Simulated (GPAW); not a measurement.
Consider CaS (Oldhamite, Fm-3m).

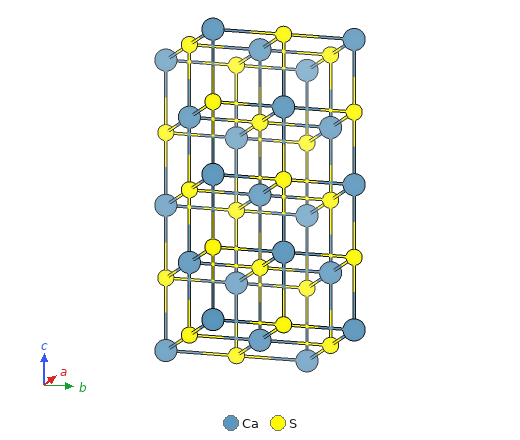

The structure (calcium blue, sulfur yellow). 1×1×2 conventional cells are drawn. Some periodic images of atoms are drawn too.

```xyz
2
Lattice="0.0000 2.8430 2.8430 2.8430 0.0000 2.8430 2.8430 2.8430 0.0000" Properties=species:S:1:pos:R:3 pbc="T T T"
Ca    0.0000    0.0000    0.0000
S     2.8430    2.8430    2.8430
```

Absorber: atom 2, with 6 Ca at 2.84 Å (octahedral, site symmetry m-3m). Method: GPAW, PBE, full core hole (charged cell), 8-atom cell with 5.7 Å between holes, 4×4×4 k points, dipole transitions, Gaussian full width 0.9 eV up to 4 eV, rising linearly to 3.5 eV at 25 eV.

The database entry behind the starting cell differs from later determinations by our own check (0.1 to 0.3 % short, probably kX units), so it need not match the best structure at ambient conditions.

**Question.** What does the S K edge look like?

Main maxima up to 24 eV above the zero (height): 3.1 eV (2.43), 4.7 eV (1.80), 7.3 eV (2.18), 11.8 eV (0.80) and 16.1 eV (1.23). A K edge sees empty p states on the absorber. The total-energy difference plus the lowest empty eigenvalue puts the zero at 2483.06 eV. One term is added: -16.94 eV, since the hole is spin-paired here and a spin-polarised one costs that much less in the free atom (computed apart). The photon energy is then 2466.12 eV. The functional and the charged cell's background leave an error of a few eV in such absolute values.

The S K spectrum (energy from the lowest empty level; intensity scaled to a mean of 1 over the first 20 eV):

| E (eV) | intensity |
| --- | --- |
| -2.0 | 0.00 |
| -0.5 | 0.00 |
| 1.0 | 0.35 |
| 2.5 | 1.36 |
| 4.0 | 1.25 |
| 5.5 | 0.94 |
| 7.0 | 2.02 |
| 8.5 | 1.00 |
| 10.0 | 0.32 |
| 11.5 | 0.79 |
| 13.0 | 0.71 |
| 14.5 | 0.88 |
| 16.0 | 1.23 |
| 17.5 | 0.94 |
| 19.0 | 0.82 |
| 20.5 | 0.93 |
| 22.0 | 0.89 |
| 23.5 | 1.14 |
| 25.0 | 1.66 |
| 26.5 | 1.62 |
| 28.0 | 1.08 |

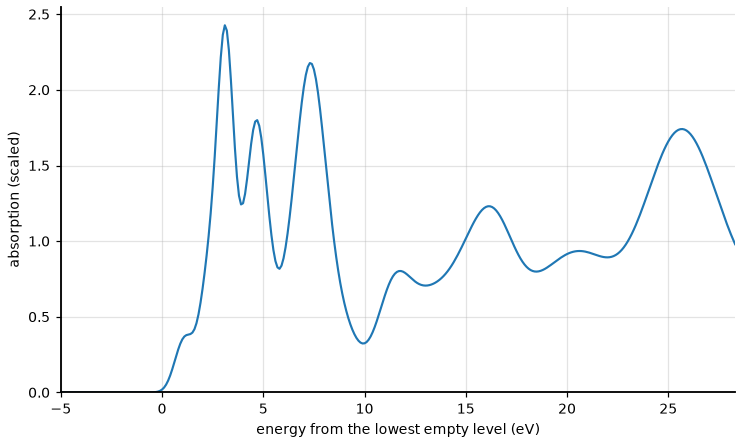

The S K edge.

The holes are only 5.7 Å apart, so the shape is probably not converged with cell size; no larger cell was run here. The mesh is coarse (0.28 Å⁻¹ between points), so small maxima may be mesh ripples. Lifetime broadening is put in by hand, and intensities beyond about 20 eV depend on it and on the partial waves. The structure is a published determination, not relaxed.

Run times and hardware (GPAW, PBE, CaS, cutoff 430 eV), all on 4 MPI ranks of Intel Xeon Platinum 8488C (Sapphire Rapids), shared host:

| run | atoms | k-mesh | spectrum's k-mesh | empty bands | core hole | wall time |
| --- | --- | --- | --- | --- | --- | --- |
| SCF | 2 | 8×8×8 | – | – | – | 5.3 s |
| core-level spectrum | 8 | 3×3×3 | 4×4×4 | 112 | FCH | 23 s |

[Banner, clock and machine lines of the logs are left out without a mark of their own.]

[Logs are printed without paths, hosts, clocks, repeated set-up lines and the standing remarks that a program may print on its own settings, such as how far it seeks lower states.]

[Hosts, paths, dates, database ids (printed as entryN), source tags and the programs' standing remarks are cut or masked in the printed files.]

[Lists of maxima count a maximum above −3 eV only where it reaches 4 % of the highest in the window and stands out from its surroundings by 2 % of it (1.5 % where it reaches 55 %); shoulders and weaker maxima are passed over, and of the rest the first, up to two pre-edge ones and the few strongest are named.]
